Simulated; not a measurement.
## H_O (−1) in a 96-atom cell of SiO2 (P4_2/mnm)

One charge state (−1) of a hydrogen on a lattice site in SiO2 (P4_2/mnm), run in a cell of 96 host atoms with 1 O taken out and 1 H put in.

Program: an electronic-structure code. Level of theory: plane-wave PAW DFT, r2SCAN; relaxation and single points of a defect supercell at fixed charge in a uniform background. Results are calculated unless marked as measured.

## 1. Set-up

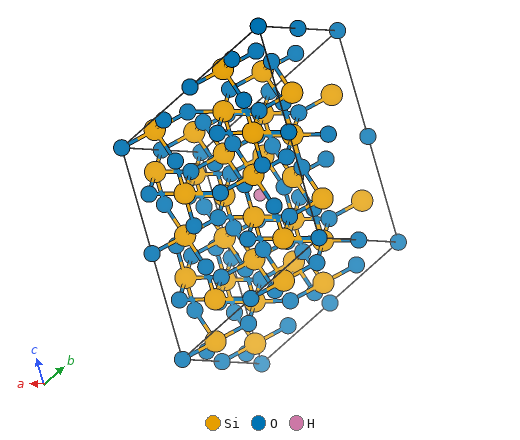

The starting structure, seen slightly off an axis (silicon orange, oxygen blue, hydrogen pink). Bonds to atoms that aren't drawn are left out. Some periodic images of atoms are drawn too.

The cell holds 96 atoms: 32 Si, 63 O and 1 H. Its edges and angles: a = 9.926 Å, b = 9.926 Å, c = 11.836 Å, α = 53.4°, β = 53.4°, γ = 73.2°. It derives from SiO2 (space group P4_2/mnm). Nearest the centre at fractional (0.528, 0.722, 0.375): H81 at 0.00 Å, Si74 at 1.76 Å, Si85 at 1.76 Å, Si28 at 1.81 Å, O83 at 2.30 Å, O44 at 2.53 Å, O53 at 2.53 Å, O30 at 2.53 Å. The cell carries charge −1.

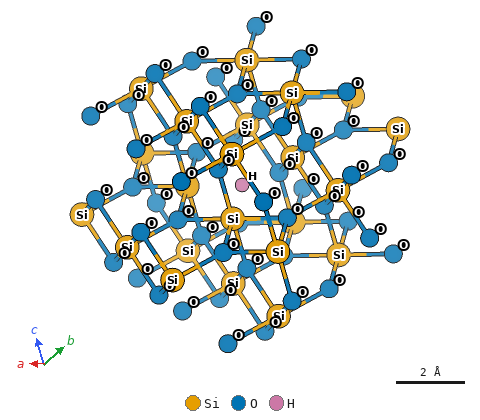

The atoms within 5 Å of the centre.

The host's dielectric constants go in as inputs: (3.41, 3.41, 3.58) for the electrons alone, (11.60, 11.60, 9.01) with the ions, computed on the host (DFPT, PBEsol, on the r2SCAN cell), and a cell off the functional's own equilibrium shifts the ionic part.

The cell's shortest repeat is 9.9 Å.

## 2. Relaxation, r2SCAN

Random displacements of about 0.05 Å break the site symmetry at the start, so that the relaxation can reach a distorted minimum if there is one. Forces are taken at one point at (¼, ¼, ¼). The cell holds 1 electron more than the neutral one, with a uniform background that keeps it neutral on the whole.

qm1.relax/input.yaml

```yaml
crystal:
  lattice:
    - [0.0, 4.18479536, 2.66840475]
    - [4.18479536, 0.0, 2.66840475]
    - [4.18479536, 4.18479536, 0.0]
  atoms:
    - { symbol: Si, position: [0.0, 0.0, 0.0] }
    - { symbol: Si, position: [0.5, 0.5, 0.5] }
    - { symbol: Si, position: [0.25, 0.25, 0.25] }
    - { symbol: Si, position: [0.75, 0.75, 0.75] }
    - { symbol: O, position: [0.0, 0.0, 0.30610335] }
    - { symbol: O, position: [0.5, 0.5, 0.80610335] }
    - { symbol: O, position: [0.0, 0.0, 0.69389665] }
    - { symbol: O, position: [0.5, 0.5, 0.19389665] }
    - { symbol: O, position: [0.05610335, 0.44389665, 0.75] }
    - { symbol: O, position: [0.55610335, 0.94389665, 0.25] }
    - { symbol: O, position: [0.44389665, 0.05610335, 0.75] }
    - { symbol: O, position: [0.94389665, 0.55610335, 0.25] }
  supercell: [2, 2, 2]
  defects: [{ substitution: { at: 80, symbol: H } }]
total_charge: -1
basis:
  ecutwfc: 500
  xc_grid: 2
hamiltonian:
  xc: r2scan
  pseudopotentials: { kind: paw, paw: { folder: soft_1 } }
kpoints:
  mp_grid: { grid: [1, 1, 1], shift: [0.25, 0.25, 0.25] }
scf:
  occupations: { method: fixed }
  max_iter: 60
output:
  forces: true
  charged_corrections: { epsilon: [3.41, 3.41, 3.58], static_epsilon: [11.6, 11.6, 9.01] }
relax:
  f_tol: 0.02
  max_steps: 80
  random_displacement: { amplitude: 0.05, seed: 784 }
checkpoint:
  write: "../qm1.relax.run"
  compress: false
  write_wavefunctions: true
  write_every: 100000
```

Run with:

```bash
$ dft run input.yaml --threads 8 --pin off --max-ram 22609MiB --backend cpu --events-out ev --progress --plain --runs-dir out
```

Numbers of over 12 decimals in the logs are rounded to 6 here.

The log of the run:

```text
[... repeated set-up lines and file paths are left out, and long positions are rounded to six places ...]
Engine: dft, aarch64-unknown-linux-gnu
Pseudopotentials: kind: paw
Pseudopotential: Si, paw, valence charge 4, recommended cutoff 500 eV (meta_gga), soft_1/Si.paw
Pseudopotential: O, paw, valence charge 6, recommended cutoff 500 eV (meta_gga), soft_1/O.paw
Pseudopotential: H, paw, valence charge 1, recommended cutoff 500 eV (meta_gga), soft_1/H.paw
Functional definition: r2SCAN
  parameter k0 = 0.174
  parameter k1 = 0.065
  parameter a1 = 4.9479
  exchange = r2scan_x(k0 = k0, k1 = k1, a1 = a1)
  correlation = r2scan_c
Crystal: 96 atoms, lattice volume = 747.688 Å³
Basis set: ecut = 500 eV, 18959 PW (Γ), exchange–correlation on 150×150×180 points (8 copies of the dense FFT grid, shifted against one another)
Bands: 350, of which v1, the nominal top of the filled ones, is band 254 counted from 1 (253 counted from 0)
Symmetry: 1 space group operations
k-points: 1
Non-local potential: Si, projectors of the file, l = 0: 2, l = 1: 2, l = 2: 1
Non-local potential: O, projectors of the file, l = 0: 2, l = 1: 2, l = 2: 1
Non-local potential: H, projectors of the file, l = 0: 2, l = 1: 1
PAW form: soft (Blöchl's): semilocal exchange-correlation on the pseudo side does not see the compensation charge
PAW frozen core: Si, regenerated for the run's functional (the file was generated under x = pbe(κ = 0.804, μ = 0.219515), c = pbe(β = 0.066725))
PAW frozen core: O, regenerated for the run's functional (the file was generated under x = pbe(κ = 0.804, μ = 0.219515), c = pbe(β = 0.066725))
PAW one-centre angular grid: Si, 302 points (default); XC on 160 Gauss nodes
PAW one-centre angular grid: O, 302 points (default); XC on 160 Gauss nodes
PAW one-centre angular grid: H, 302 points (default); XC on 160 Gauss nodes
Initial density: superposition of atomic densities (chi_scale 0.1, normalization cell, long waves kept (reshape's long-wave potential 0.26 eV rms))
Initial wavefunctions: pseudopotential atomic-orbital guess
Functional: x = r2scan, c = r2scan; τ floored in thin density (d = 2e-4 eV/Å³)
SCF iter   1: F=—  HF=-56388.185887 eV  |F-HF|=—  |Δ(HF+E_count)|=         —  Δρ=1.43e-1  dr2=1.31e2  dr2_τ=1.73e1  ethr=3.10e-3  ⟨swp⟩=5.0  Hψ=1134  notcnv=0  defer=94
preconditioner: auto → Resta (q_TF=auto, 2.558 Å⁻¹)  ε∞=3.2  [insulator: Δε(μ)=0.207 eV  Ē_g=20.837 eV  n_scr=200 (ndim 8)  ℏωp=30.6 eV  f_vac=0.000  ε∞_Penn≈3.2]
SCF iter   2: F=—  HF=-56368.133187 eV  |F-HF|=—  |Δ(HF+E_count)|=    2.01e1  Δρ=5.41e-2  dr2=1.56e1  dr2_τ=2.31e0  ethr=3.10e-3  ⟨swp⟩=3.0  Hψ=630  notcnv=0  defer=94
SCF iter   3: F=—  HF=-56371.750399 eV  |F-HF|=—  |Δ(HF+E_count)|=    3.62e0  Δρ=3.04e-2  dr2=6.19e0  dr2_τ=3.20e-1  ethr=3.07e-3  ⟨swp⟩=3.0  Hψ=690  notcnv=0  defer=94
SCF iter   4: F=—  HF=-56371.402154 eV  |F-HF|=—  |Δ(HF+E_count)|=   3.48e-1  Δρ=1.75e-2  dr2=2.37e0  dr2_τ=1.03e-1  ethr=1.22e-3  ⟨swp⟩=3.0  Hψ=362  notcnv=0  defer=94
SCF iter   5: F=—  HF=-56371.720432 eV  |F-HF|=—  |Δ(HF+E_count)|=   3.18e-1  Δρ=1.39e-2  dr2=2.16e0  dr2_τ=4.52e-2  ethr=4.66e-4  ⟨swp⟩=3.0  Hψ=362  notcnv=0  defer=94
SCF iter   6: F=—  HF=-56371.655427 eV  |F-HF|=—  |Δ(HF+E_count)|=   6.50e-2  Δρ=1.25e-2  dr2=1.82e0  dr2_τ=1.04e-2  ethr=4.26e-4  ⟨swp⟩=2.0  Hψ=264  notcnv=0  defer=94
SCF iter   7: F=—  HF=-56371.510742 eV  |F-HF|=—  |Δ(HF+E_count)|=   1.45e-1  Δρ=1.22e-2  dr2=1.81e0  dr2_τ=2.34e-2  ethr=3.58e-4  ⟨swp⟩=3.0  Hψ=266  notcnv=0  defer=91
SCF iter   8: F=—  HF=-56371.493086 eV  |F-HF|=—  |Δ(HF+E_count)|=   1.77e-2  Δρ=9.35e-3  dr2=9.73e-1  dr2_τ=1.02e-2  ethr=3.56e-4  ⟨swp⟩=2.0  Hψ=359  notcnv=0  defer=90
SCF iter   9: F=—  HF=-56371.496914 eV  |F-HF|=—  |Δ(HF+E_count)|=   3.83e-3  Δρ=8.92e-3  dr2=1.01e0  dr2_τ=1.50e-2  ethr=1.92e-4  ⟨swp⟩=2.0  Hψ=263  notcnv=0  defer=88
SCF iter  10: F=—  HF=-56371.482212 eV  |F-HF|=—  |Δ(HF+E_count)|=   1.47e-2  Δρ=3.78e-3  dr2=1.67e-1  dr2_τ=2.49e-3  ethr=1.92e-4  ⟨swp⟩=2.0  Hψ=263  notcnv=0  defer=88
SCF iter  11: F=—  HF=-56371.503103 eV  |F-HF|=—  |Δ(HF+E_count)|=   2.09e-2  Δρ=1.16e-2  dr2=1.67e0  dr2_τ=2.01e-2  ethr=3.28e-5  ⟨swp⟩=2.0  Hψ=263  notcnv=0  defer=88  recentre
SCF iter  12: F=—  HF=-56371.488795 eV  |F-HF|=—  |Δ(HF+E_count)|=   1.43e-2  Δρ=4.46e-3  dr2=2.19e-1  dr2_τ=3.13e-3  ethr=3.28e-5  ⟨swp⟩=2.0  Hψ=263  notcnv=0  defer=88
SCF iter  13: F=—  HF=-56371.489248 eV  |F-HF|=—  |Δ(HF+E_count)|=   4.52e-4  Δρ=6.25e-3  dr2=4.50e-1  dr2_τ=3.27e-3  ethr=3.28e-5  ⟨swp⟩=2.0  Hψ=263  notcnv=0  defer=88
SCF iter  14: F=—  HF=-56371.487709 eV  |F-HF|=—  |Δ(HF+E_count)|=   1.54e-3  Δρ=2.91e-3  dr2=1.04e-1  dr2_τ=1.04e-3  ethr=3.28e-5  ⟨swp⟩=1.0  Hψ=262  notcnv=0  defer=88
SCF iter  15: F=—  HF=-56371.489030 eV  |F-HF|=—  |Δ(HF+E_count)|=   1.32e-3  Δρ=4.62e-3  dr2=2.44e-1  dr2_τ=2.71e-3  ethr=2.06e-5  ⟨swp⟩=2.0  Hψ=263  notcnv=0  defer=88  recentre
SCF iter  16: F=—  HF=-56371.488369 eV  |F-HF|=—  |Δ(HF+E_count)|=   6.61e-4  Δρ=3.38e-3  dr2=1.27e-1  dr2_τ=1.02e-3  ethr=2.06e-5  ⟨swp⟩=1.0  Hψ=262  notcnv=0  defer=88
SCF iter  17: F=—  HF=-56371.488054 eV  |F-HF|=—  |Δ(HF+E_count)|=   3.15e-4  Δρ=1.67e-3  dr2=3.40e-2  dr2_τ=3.90e-4  ethr=2.06e-5  ⟨swp⟩=1.0  Hψ=262  notcnv=0  defer=88
SCF iter  18: F=—  HF=-56371.488084 eV  |F-HF|=—  |Δ(HF+E_count)|=   3.00e-5  Δρ=1.12e-3  dr2=1.47e-2  dr2_τ=2.35e-4  ethr=6.70e-6  ⟨swp⟩=1.0  Hψ=262  notcnv=0  defer=88
SCF iter  19: F=—  HF=-56371.488219 eV  |F-HF|=—  |Δ(HF+E_count)|=   1.35e-4  Δρ=2.34e-3  dr2=6.22e-2  dr2_τ=4.40e-4  ethr=2.90e-6  ⟨swp⟩=2.0  Hψ=263  notcnv=0  defer=88  recentre
SCF iter  20: F=—  HF=-56371.488069 eV  |F-HF|=—  |Δ(HF+E_count)|=   1.49e-4  Δρ=8.30e-4  dr2=7.67e-3  dr2_τ=5.06e-5  ethr=2.90e-6  ⟨swp⟩=1.0  Hψ=262  notcnv=0  defer=88
SCF iter  21: F=—  HF=-56371.488860 eV  |F-HF|=—  |Δ(HF+E_count)|=   7.90e-4  Δρ=1.24e-3  dr2=1.77e-2  dr2_τ=2.12e-4  ethr=1.51e-6  ⟨swp⟩=1.0  Hψ=350  notcnv=0  defer=88  recentre
SCF iter  22: F=—  HF=-56371.488809 eV  |F-HF|=—  |Δ(HF+E_count)|=   5.10e-5  Δρ=6.73e-4  dr2=5.18e-3  dr2_τ=8.75e-5  ethr=1.51e-6  ⟨swp⟩=1.0  Hψ=262  notcnv=0  defer=88
SCF iter  23: F=—  HF=-56371.488941 eV  |F-HF|=—  |Δ(HF+E_count)|=   1.32e-4  Δρ=1.92e-3  dr2=4.12e-2  dr2_τ=3.23e-4  ethr=1.02e-6  ⟨swp⟩=1.0  Hψ=262  notcnv=0  defer=88  recentre
SCF iter  24: F=—  HF=-56371.488888 eV  |F-HF|=—  |Δ(HF+E_count)|=   5.37e-5  Δρ=1.43e-3  dr2=2.28e-2  dr2_τ=2.01e-4  ethr=1.02e-6  ⟨swp⟩=1.0  Hψ=262  notcnv=0  defer=88
SCF iter  25: F=—  HF=-56371.488837 eV  |F-HF|=—  |Δ(HF+E_count)|=   5.02e-5  Δρ=9.66e-4  dr2=1.03e-2  dr2_τ=7.89e-5  ethr=1.02e-6  ⟨swp⟩=1.0  Hψ=262  notcnv=0  defer=88
[...]
relax step   3: F+E_penalty+E_count = -56375.61349211 eV  Δ(F+E_penalty+E_count) = -1.882e0 eV  max|allowed force component| = 2.339e0 eV/Å  Δτ_max = 0.2000 Å  (6 SCF iters, dr2 threshold 1.00e-4 eV, accepted)
relax step   4: F+E_penalty+E_count = -56376.61463594 eV  Δ(F+E_penalty+E_count) = -1.001e0 eV  max|allowed force component| = 1.647e0 eV/Å  Δτ_max = 0.1952 Å  (5 SCF iters, dr2 threshold 1.00e-4 eV, accepted)
relax step   5: F+E_penalty+E_count = -56377.02047372 eV  Δ(F+E_penalty+E_count) = -4.058e-1 eV  max|allowed force component| = 1.897e0 eV/Å  Δτ_max = 0.1617 Å  (6 SCF iters, dr2 threshold 1.00e-4 eV, accepted)
relax step   6: F+E_penalty+E_count = -56377.19418065 eV  Δ(F+E_penalty+E_count) = -1.737e-1 eV  max|allowed force component| = 5.204e-1 eV/Å  Δτ_max = 0.0461 Å  (5 SCF iters, dr2 threshold 1.00e-4 eV, accepted)
relax step   7: F+E_penalty+E_count = -56377.25583542 eV  Δ(F+E_penalty+E_count) = -6.165e-2 eV  max|allowed force component| = 3.016e-1 eV/Å  Δτ_max = 0.0461 Å  (5 SCF iters, dr2 threshold 2.04e-5 eV, accepted)
relax step   8: F+E_penalty+E_count = -56377.27870365 eV  Δ(F+E_penalty+E_count) = -2.287e-2 eV  max|allowed force component| = 7.221e-2 eV/Å  Δτ_max = 0.0228 Å  (5 SCF iters, dr2 threshold 6.85e-6 eV, accepted)
relax step   9: F+E_penalty+E_count = -56377.28092078 eV  Δ(F+E_penalty+E_count) = -2.217e-3 eV  max|allowed force component| = 4.051e-2 eV/Å  Δτ_max = 0.0095 Å  (6 SCF iters, accepted)
SCF iter   1: F=—  HF=-56377.281109 eV  |F-HF|=—  |Δ(HF+E_count)|=         —  Δρ=8.43e-4  dr2=3.17e-3  dr2_τ=1.09e-2  ethr=6.47e-6  ⟨swp⟩=5.0  Hψ=687  notcnv=0  defer=94
SCF iter   2: F=—  HF=-56377.281544 eV  |F-HF|=—  |Δ(HF+E_count)|=   4.35e-4  Δρ=4.68e-4  dr2=9.87e-4  dr2_τ=2.49e-5  ethr=6.24e-7  ⟨swp⟩=2.0  Hψ=553  notcnv=0  defer=94
SCF iter   3: F=—  HF=-56377.281427 eV  |F-HF|=—  |Δ(HF+E_count)|=   1.18e-4  Δρ=8.45e-5  dr2=3.05e-5  dr2_τ=7.50e-6  ethr=1.94e-7  ⟨swp⟩=2.0  Hψ=455  notcnv=0  defer=90
SCF iter   4: F=—  HF=-56377.282094 eV  |F-HF|=—  |Δ(HF+E_count)|=   6.67e-4  Δρ=3.34e-5  dr2=3.52e-6  dr2_τ=4.57e-7  ethr=6.00e-9  ⟨swp⟩=2.0  Hψ=509  notcnv=0  defer=90
SCF iter   5: F=—  HF=-56377.282096 eV  |F-HF|=—  |Δ(HF+E_count)|=   2.32e-6  Δρ=9.39e-6  dr2=4.44e-7  dr2_τ=1.00e-7  ethr=6.93e-10  ⟨swp⟩=2.0  Hψ=502  notcnv=0  defer=90
SCF iter   6: F=-56377.282096 eV  HF=-56377.282096 eV  |F-HF|=8.03e-9  |Δ(HF+E_count)|=   5.09e-8  Δρ=3.44e-6  dr2=4.12e-8  dr2_τ=4.75e-9  ethr=1.97e-11  ⟨swp⟩=5.0  Hψ=1060  notcnv=0
SCF 10 converged in 6 iterations: F = -56377.282096 eV  dr2 = 4.12e-8
relax step  10: F+E_penalty+E_count = -56377.28209634 eV  Δ(F+E_penalty+E_count) = -1.176e-3 eV  max|allowed force component| = 1.600e-2 eV/Å  Δτ_max = 0.0195 Å  (6 SCF iters, accepted)
NSCF: frozen V_eff on 1 k-points
the band table was solved once a step of the walk had ended and its energy, with any forces and stress, was formed, with the checks that follow a solve (1800 applications of the Hamiltonian). They found nothing against the state; [...]
iter 1 solved again at ethr=8.10e-12 eV; its pass at ethr=3.10e-3 eV (dr2=4.12e-8 eV) is discarded
SCF iter   1: F=—  HF=-56377.282096 eV  |F-HF|=—  |Δ(HF+E_count)|=         —  Δρ=3.44e-6  dr2=4.12e-8  dr2_τ=4.76e-9  ethr=8.10e-12  ⟨swp⟩=1.0  Hψ=973  notcnv=0
SCF iter   2: F=-56377.282096 eV  HF=-56377.282096 eV  |F-HF|=2.63e-9  |Δ(HF+E_count)|=   1.61e-9  Δρ=1.70e-6  dr2=9.93e-9  dr2_τ=5.39e-10  ethr=8.10e-12  ⟨swp⟩=3.0  Hψ=792  notcnv=0
SCF 11 converged in 2 iterations: F = -56377.282096 eV  dr2 = 9.93e-9
NSCF: frozen V_eff on 1 k-points
the band table was solved once a step of the walk had ended and its energy, with any forces and stress, was formed, with the checks that follow a solve (1126 applications of the Hamiltonian). They found nothing against the state; [...]
SCF converged after 2 iterations
Free energy (F): -56377.282096 eV
Harris-Foulkes:  -56377.282096 eV  (|F-HF|=2.63e-9)
Internal energy: -56377.282096 eV  (E = F + TS)
E sigma→0 (E₀):  -56377.282096 eV
Fermi energy:    13.195630 eV
--- Per-component energies (eV) ---
  E_band       = 636.339656
  E_kinetic    = 12561.851384
  E_local      = -19492.825850  (includes V_loc(G=0)·N_el)
  E_nonlocal   = 3885.067060
  E_hartree    = 7227.392620
  E_xc         = -6302.946738
  E_vxc        = -8284.402825  (∫ρ·V_xc dr)
  E_paw        = -27036.745091  (= ΣΔE_a)
  E_vpaw       = -2980.317243  (= ΣTr[D̂ρ^β])
  E_aug_tail   = 0.019425  (compensation charges beyond the density's cutoff)
  E_vtau       = 492.162506  (kinetic-family band-sum trace: ∫τ·v_τ [+ j·A + Jᵃ·Aᵃ] dr)
  E_ewald      = -27214.636755
  E_core_change = -4.458150  (= ΣΔE_core)
  E_smearing   = -0.000000  (= −TS)
  E_closure    = -0.000000  (closes the sum)
  E_deformation_potential = -19.114578  (in the stress; not in F)
  Σ components = -56377.282096   (vs F -56377.282096, Δ=0.00e0)
--- Forces (eV/Å), atoms counted from 1 ---
  atom   1  Si     0.00029602     0.00068757     0.00335757
  atom   2  Si     0.00183491     0.00010053     0.00036326
  [... 25 atoms left out ...]
  atom  28  Si    -0.00404473     0.00205379     0.00018758
  [... 1 atom left out ...]
  atom  30  O     -0.01015906    -0.00126965    -0.00351890
  [... 22 atoms left out ...]
  atom  53  O     -0.00017177    -0.00528060     0.00536382
  [... 20 atoms left out ...]
  atom  74  Si     0.00300376    -0.00571267    -0.01598539
  [... 3 atoms left out ...]
  atom  78  O      0.00107417     0.00881481     0.00539383
  atom  79  O     -0.00058396    -0.00236656    -0.00220699
  atom  80  O     -0.00672162    -0.00073884     0.00319016
  atom  81  H      0.00067048    -0.00194623    -0.00259039
  [... 1 atom left out ...]
  atom  83  O     -0.00515280     0.00646645     0.00251494
  [... 1 atom left out ...]
  atom  85  Si     0.00241479    -0.00188953     0.00986498
  [... 11 atoms left out ...]
  max |Σ_I F_I| component: 2.59e-3 eV/Å
--- Charged-cell corrections in eV (Makov–Payne, q = -1.000 e, ε = [11.600, 11.600, 9.010]) ---
  F (periodic)     = -56377.282096  (uncorrected; the corrections below are reported, never added to it)
  E_corr1          = +0.214881  (monopole, q²α_M/2ε̄L, of the cell on which ε is isotropic)
  F Makov-Payne    = -56377.067215  (F + E_corr1; no measured alignment; for a localised charge, not one spread in a band: unchecked)
  no potential alignment in this run, which stands beside a crystal: run the host's input off dft write-host-input, and read the two finished runs by dft place-levels (neither reads a slab, a wire or a sheet, whose cell leaves a vacuum)
--- Band table (eV) ---
  k-point 0: bands = ["-13.4587", "-12.8012", "-12.5421", "-12.5006", [... 342 left out ...] "23.8263", "23.9031", "23.9107", "23.9280"]
--- Relaxed structure (10 steps of the walk, 10 accepted, 0 SCFs on fresh bases) ---
  F+E_penalty+E_count = -56377.28209634 eV   max|allowed force component| = 1.600e-2 eV/Å
  atoms:
    - { symbol: Si, position: [-0.004684, -0.003573, 0.003803] }
    - { symbol: Si, position: [0.252377, 0.252675, 0.247154] }
    [... 25 atoms left out ...]
    - { symbol: Si, position: [0.362322, 0.886717, 0.375180] }
    [... 1 atom left out ...]
    - { symbol: O, position: [0.236529, 0.753785, 0.405428] }
    [... 22 atoms left out ...]
    - { symbol: O, position: [0.495434, 0.012423, 0.146557] }
    [... 20 atoms left out ...]
    - { symbol: Si, position: [0.741208, 0.728770, 0.264686] }
    [... 3 atoms left out ...]
    - { symbol: O, position: [0.747974, 0.746704, 0.406613] }
    - { symbol: O, position: [0.502351, 0.501007, 0.343683] }
    - { symbol: O, position: [0.747811, 0.746858, 0.098140] }
    - { symbol: H, position: [0.479564, 0.769559, 0.375234] }
    [... 1 atom left out ...]
    - { symbol: O, position: [0.743539, 0.505482, 0.375113] }
    [... 1 atom left out ...]
    - { symbol: Si, position: [0.520256, 0.507867, 0.485602] }
    [... 11 atoms left out ...]
```

Elapsed: 2.6 min, on 8 threads of Arm Neoverse V2, shared host; peak memory 2.5 GiB.

The steps of the relaxation:

```csv
step,energy less that of the first step (eV),largest force component (eV/Å)
1,0.0000,2.5952
2,-2.2428,1.8144
3,-4.1247,2.3388
4,-5.1258,1.6466
5,-5.5317,1.8966
6,-5.7054,0.5204
7,-5.7670,0.3016
8,-5.7899,0.0722
9,-5.7921,0.0405
10,-5.7933,0.0160
```

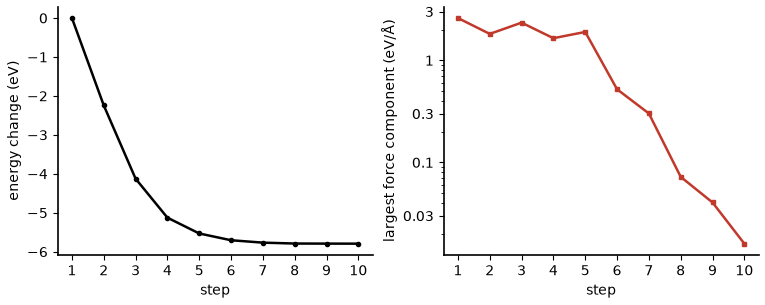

Energy and largest force along the relaxation.

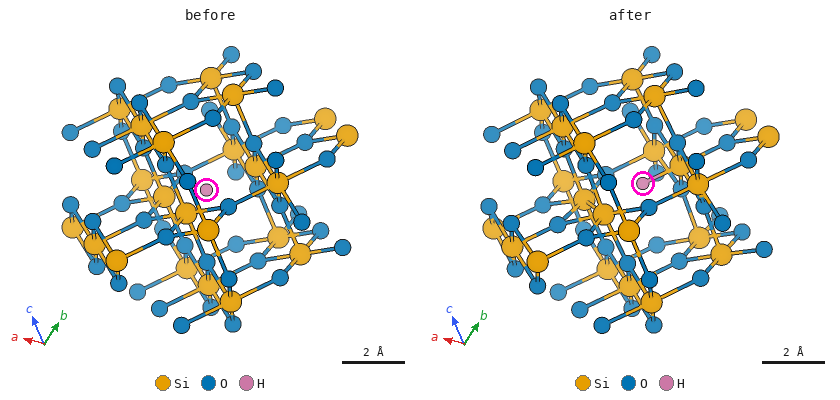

Before and after: the atoms that start within 5 Å of the centre. H81, which moves most, is ringed if it is among them.

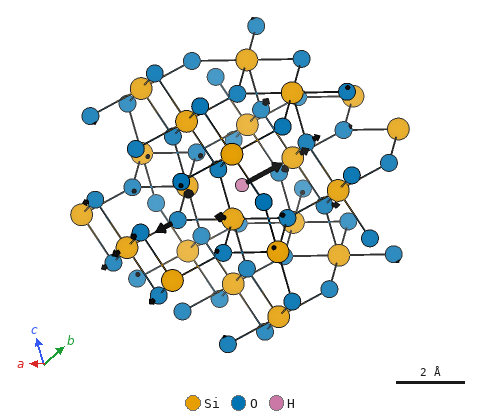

Displacements in the relaxation from the typed sites near the centre, exaggerated, the mean shift taken out; the longest in the cell stands for 0.57 Å.

The atoms that moved most (Å, from the sites as typed, ahead of the random displacement, the mean shift of all atoms taken out):

```csv
atom,dx,dy,dz,length
H81,0.402,-0.399,0.000,0.566
O83,-0.187,0.186,0.000,0.264
Si74,-0.054,0.054,-0.155,0.173
Si85,-0.054,0.053,0.155,0.173
Si28,0.101,-0.100,0.000,0.142
Si52,-0.086,0.086,0.000,0.122
O55,0.089,-0.052,0.047,0.113
O44,0.089,-0.051,-0.047,0.113
```

The largest force component ends at 0.0160 eV/Å, within the tolerance of 0.02 eV/Å. The energy fell by 5.79 eV, counted from the randomly displaced start.

Neighbours of H81 at the end:

```csv
atom,distance (Å)
Si28,1.387
Si74,2.143
Si85,2.143
O55,2.256
O44,2.257
O53,2.257
O30,2.257
O82,2.680
O22,2.681
```

Among the atoms that came to bonding distance: Si28–H81 1.39 Å (from 1.81); Si85–Si74 2.36 Å (from 2.67).

[end of part 1 of 2]

[Logs are printed without paths, hosts, clocks, repeated set-up lines and the standing remarks that a program may print on its own settings, such as how far it seeks lower states.]

[Hosts, paths, dates, database ids (printed as entryN), source tags and the programs' standing remarks are cut or masked in the printed files.]

[A defect's name tells the site on which it was built; relaxed atoms can leave that site.]

[For some hosts the program warned that the k-mesh of the response run may be too coarse for force constants and the static dielectric constant; such warnings are not shown here.]
